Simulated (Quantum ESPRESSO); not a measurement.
# Vibrational modes of HfO₂

HfO₂ in the cubic space group Fm3̄m, with a = 5.082 Å. The arrows show how the atoms move in two of the vibrations at the zone centre; half a period later all arrows turn round. Modes computed with PBE in Quantum ESPRESSO by linear response, at the computed lattice constants.

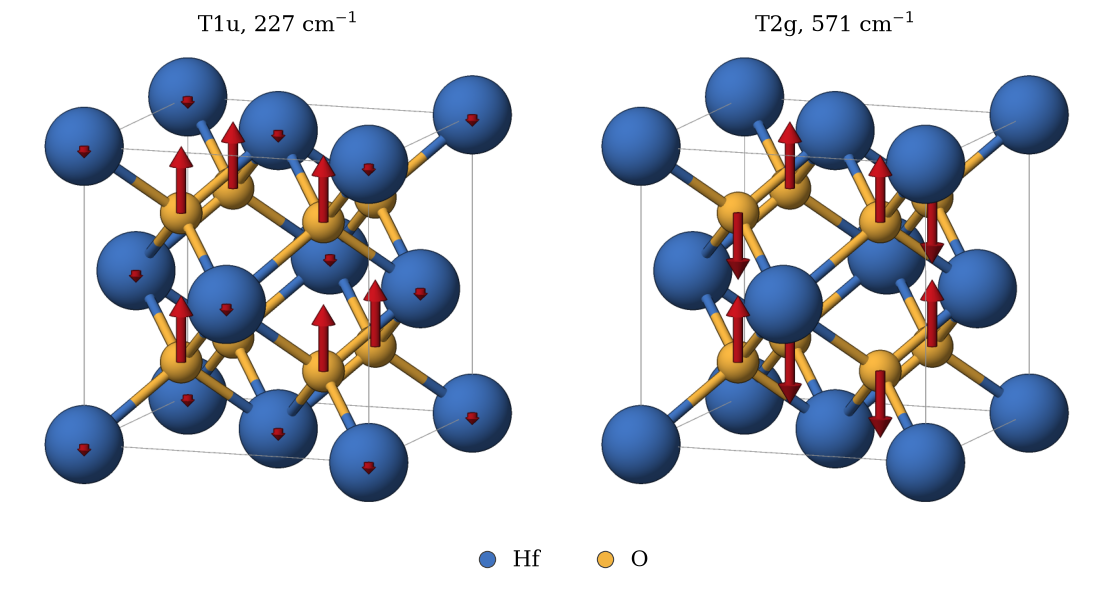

The T1u mode at 227 cm⁻¹ is threefold, so the motion can also point elsewhere; in it O has 85 % of the kinetic energy. The T2g mode at 571 cm⁻¹ is threefold, so the motion can also point elsewhere; in it only O atoms move.

Away from the zone centre this structure has imaginary frequencies with PBE, so it isn't stable at this level.

Pure HfO₂ takes this form only at high temperature.

Measured cost of this study's runs, whether or not they are used above (PBE, HfO2, 3 atoms, k-mesh 8×8×8, cutoff 45 Ry), all on 4 MPI ranks of Arm Neoverse V1, shared host:

| program | run | wall time |
| --- | --- | --- |
| Quantum ESPRESSO's pw.x | SCF | 7.1 s |
| Quantum ESPRESSO's ph.x | phonons by linear response | 1.8 min |

Each time is that of one step. Some steps read the files of earlier runs, which need not all be listed here.

[This study's Quantum ESPRESSO runs used version 7.5.]
